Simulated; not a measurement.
# Optical spectrum of PbF2 (Fluorocronite), level by level

Settings are changed, step by step, from a base run on PbF2 (Fluorocronite). The cell comes from an older database entry, whose edges can differ from later determinations, mostly by under a per cent.

Program: an electronic-structure code. Level of theory: DFT, PBE, plane-wave PAW, default files, scalar-relativistic, independent-particle optical response without local fields. Results are calculated unless marked as measured.

The database entry behind the starting cell differs from later determinations by our own check (0.1 to 0.3 % short, probably kX units), so it need not match the best structure at ambient conditions.

### 1. Set-up

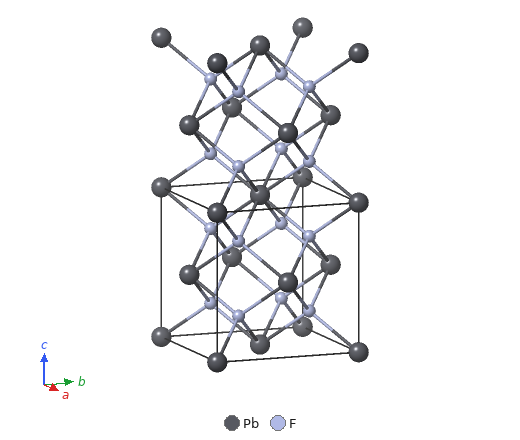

The starting structure, seen slightly off an axis (lead dark grey, fluorine light blue). 1×1×2 cells are drawn. This picture shows the conventional cell, with its axes. Some periodic images of atoms are drawn too.

### 2. Spectrum

The spectrum is a sum over vertical transitions between filled and empty bands at the fixed density, so many empty bands are needed.

File input.yaml:

```yaml
crystal:
  lattice:
    - [0.0, 2.96366, 2.96366]
    - [2.96366, 0.0, 2.96366]
    - [2.96366, 2.96366, 0.0]
  atoms:
    - { symbol: Pb, position: [0.0, 0.0, 0.0] }
    - { symbol: F, position: [0.75, 0.75, 0.75] }
    - { symbol: F, position: [0.25, 0.25, 0.25] }
kpoints:
  mp_grid: { grid: [7, 7, 7] }
scf:
  occupations: { method: fixed }
hamiltonian:
  xc: pbe
  pseudopotentials: { kind: paw }
output:
  optics:
    e_range: [0, 20]
    de: 0.05
    sigma: 0.1
    nscf_kmesh: { grid: [8, 8, 8] }
    bands: { spectra_wanted_up_to: 20 }
```

The run is started by

```
> dft run input.yaml --threads 4 --pin off --max-ram 8192MiB --backend cpu --events-out ev --progress --plain --runs-dir out
```

Numbers of over 12 decimals in the logs are rounded to 6 here.

The program printed:

```text
[...]
Crystal: 3 atoms, lattice volume = 52.061 Å³
Basis set: ecut = 420 eV, 965 PW (Γ)
Bands: 18, of which v1, the nominal top of the filled ones, is band 14 counted from 1 (13 counted from 0)
[...]
Space group: Fm-3m (ITA 225), of the structure as read, at distance tolerance 3.7e-5 Å
k-points: 20 of 343
[...]
preconditioner: auto → none  [insulator: Δε(μ)=4.460 eV  Ē_g=17.170 eV  n_scr=14 (ndim 8)  ℏωp=27.2 eV  f_vac=0.132  ε∞_Penn≈3.5]
[...]
SCF 1 converged in 9 iterations: F = -13524.695762 eV  dr2 = 2.89e-12
[...]
SCF converged after 9 iterations
Free energy (F): -13524.695762 eV
[...]
Fermi energy:    5.019579 eV
[...]
(head of the table of spectra)
# eps_inf(xx yy zz) = 3.723231 3.723231 3.723231
# eps_inf_bands = all
# eps_inf_summed_bands(xx yy zz) = 3.615832 3.615832 3.615832
# eps_inf_completed(xx yy zz) = 3.723231 3.723231 3.723231
# k_sum = mesh_cells
# eps2_relative_error = 0.0011
# eps_inf_relative_error = 0.0039
# f_sum_n_eff(xx yy zz) = 18.403004 18.403004 18.403004 of n_electrons = 28.000000
# f_sum_n_eff_momentum_only(xx yy zz) = 11.701416 11.701416 11.701416
# n_bands = 39
# n_bands_set_by = photon_energy
# valid_up_to_ev = 32.476400
# evaluated_top_ev = 56.750000
# all_electron_strengths = true
# band_completion = completed
# lanczos_steps = 7
# wanted_up_to_ev = 20.000000
# change_inside_cells = 0.0008 (estimated)
```

Elapsed: 6 s, on 4 threads of Intel Xeon Platinum 8259CL at 2.50GHz (Skylake/Cascade Lake), shared host; peak memory 0.84 GiB.

Numbers from this step:

* electronic dielectric constant ε∞, mean over x, y and z (by symmetry where fewer were run): 3.723
* absorption onset, first axis (α over 10⁴ cm⁻¹, or the direct gap if that lies higher): 4.565 eV
* main peak of Im epsilon, first axis: 7.835 eV
* least direct gap on the mesh: 4.565 eV
* bands summed: 39
* spectra valid up to: 32.48 eV
* program's estimate of the k-sum error in Im epsilon: 0.11 %
* electrons in the f-sum: 18.40

The Im ε, any direction has structure finer than the step of the table below, so its rows give means over 1 eV, whole bins alone (the curve runs from 0 to 20 eV). Peaks (eV: height): 5.4: 7.42, 7.2: 6.57, 7.8: 8.07, 9.4: 5.26, 10.9: 2.76, 13.1: 1.79, 19.6: 1.71.

Table of Im ε, any direction by photon energy; means over each step:

```tsv
photon energy (eV)	Im ε, any direction
3	0
4	0.00272
5	3.00
6	3.48
7	4.60
8	4.92
9	2.50
10	2.37
11	1.76
12	0.776
13	1.37
14	0.918
15	0.302
16	0.691
17	1.48
18	1.30
19	1.31
```

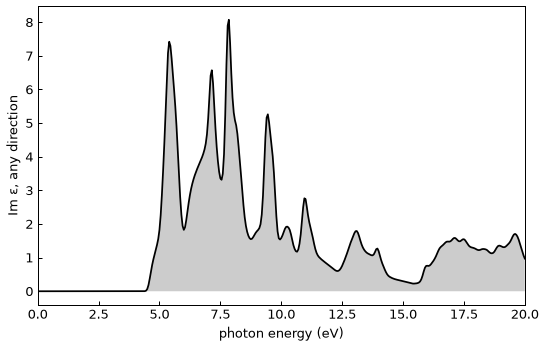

Im ε, any direction, plotted against photon energy.

### 3. Spin-orbit coupling

Does spin-orbit coupling matter here? It needs spinor wave functions, so it costs several times more.

This step: DFT, PBE, plane-wave PAW, default files, with spin-orbit coupling, independent-particle optical response without local fields.

Edit input.yaml of step 2 so:

```diff
@@ -15,3 +15,6 @@
   xc: pbe
-  pseudopotentials: { kind: paw }
+  pseudopotentials: { kind: paw_fr }
+magnetization:
+  noncollinear: true
+  spin_orbit: true
 output:
```

The program printed:

```text
[...]
Crystal: 3 atoms, lattice volume = 52.061 Å³
Basis set: ecut = 420 eV, 965 PW (Γ)
Bands: 36, of which v1, the nominal top of the filled ones, is band 28 counted from 1 (27 counted from 0)
[...]
k-points: 20 of 343
[...]
SCF 1 converged in 9 iterations: F = -13563.024595 eV  dr2 = 9.10e-13
[...]
SCF converged after 9 iterations
Magnetization: |M| = 0.0000 μB,  M = (+0.0000, +0.0000, +0.0000) μB
[...]
Free energy (F): -13563.024595 eV
[...]
Fermi energy:    5.006271 eV
[...]
(head of the table of spectra)
# eps_inf(xx yy zz) = 3.884645 3.884645 3.884645
# eps_inf_bands = all
# eps_inf_summed_bands(xx yy zz) = 3.774094 3.774094 3.774094
# eps_inf_completed(xx yy zz) = 3.884645 3.884645 3.884645
# k_sum = mesh_cells
# eps2_relative_error = 0.0009
# eps_inf_relative_error = 0.0039
# f_sum_n_eff(xx yy zz) = 18.184414 18.184414 18.184414 of n_electrons = 28.000000
# f_sum_n_eff_momentum_only(xx yy zz) = 11.673226 11.673226 11.673226
# n_bands = 77
# n_bands_set_by = photon_energy
# valid_up_to_ev = 32.484170
# evaluated_top_ev = 56.800000
# all_electron_strengths = true
# band_completion = completed
# lanczos_steps = 7
# wanted_up_to_ev = 20.000000
# change_inside_cells = 0.0009 (estimated)
```

Elapsed: 35 s, on 4 threads; peak memory 1.4 GiB.

This step gave:

```
electronic dielectric constant ε∞, mean over x, y and z (by symmetry where fewer were run) : 3.885
absorption onset, first axis (α over 10⁴ cm⁻¹, or the direct gap if that lies higher)      : 4.180 eV
main peak of Im epsilon, first axis                                                        : 4.930 eV
centre of weight of the strongest loss peak in the window                                  : 11.62 eV
least direct gap on the mesh                                                               : 4.180 eV
bands summed                                                                               : 77
program's estimate of the k-sum error in Im epsilon                                        : 0.09 %
electrons in the f-sum                                                                     : 18.18
```

The Im ε has structure finer than the step of the table below, so its rows give means over 1 eV, whole bins alone (the curve runs from 0 to 20 eV). Peaks (eV: height): base run 5.4: 7.42, 7.2: 6.57, 7.8: 8.07, 9.4: 5.26, 10.9: 2.76, 13.1: 1.79, 19.6: 1.71; spin-orbit coupling 5.0: 11.6, 6.7: 8.98, 7.7: 4.45, 8.2: 4.37, 10.1: 4.50, 12.8: 1.97.

The runs together. Im ε against photon energy; means over each step:

```tsv
photon energy (eV)	base run	spin-orbit coupling
3	0	0
4	0.00272	0.368
5	3.00	4.99
6	3.48	2.36
7	4.60	4.99
8	4.92	3.78
9	2.50	2.18
10	2.37	2.92
11	1.76	1.62
12	0.776	0.595
13	1.37	1.27
14	0.918	1.06
15	0.302	0.334
16	0.691	0.644
17	1.48	1.49
18	1.30	1.46
19	1.31	1.11
```

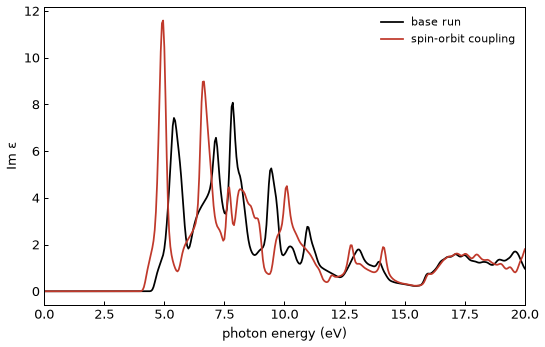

Im ε, plotted against photon energy.

ε∞ goes from 3.72 to 3.88, the least direct gap goes from 4.57 to 4.18 eV, the onset goes from 4.57 to 4.18 eV and the main peak, at 7.84 eV before, now lies at 4.93 eV, at 5.9 times the base run's time.

### 4. Summary of results

```
electronic dielectric constant ε∞, mean over x, y and z (by symmetry where fewer were run) (independent particles) : 3.72
absorption onset, first axis (α over 10⁴ cm⁻¹, or the direct gap if that lies higher)                              : 4.57 eV
main peak of Im epsilon, first axis                                                                                : 7.84 eV
```

In words: ε∞ moves in “spin-orbit coupling” (+4 %). Lines 0.1 eV wide carry a tail of absorption under the direct gap, past the threshold already at 4.52 eV. Excitons and phonon-assisted transitions are missing, and so are local fields; PBE gaps are as a rule too small, which pulls the onset down and ε∞ up, while the missing spin-orbit coupling works the other way with such heavy atoms. In the base run ε includes the program's bounded estimate of what the bands above those summed add. Spin-orbit coupling is left out of the base run although heavy atoms are present.

[Logs are printed without paths, hosts, clocks, repeated set-up lines and the standing remarks that a program may print on its own settings, such as how far it seeks lower states.]

[Hosts, paths, dates, database ids (printed as entryN), source tags and the programs' standing remarks are cut or masked in the printed files.]
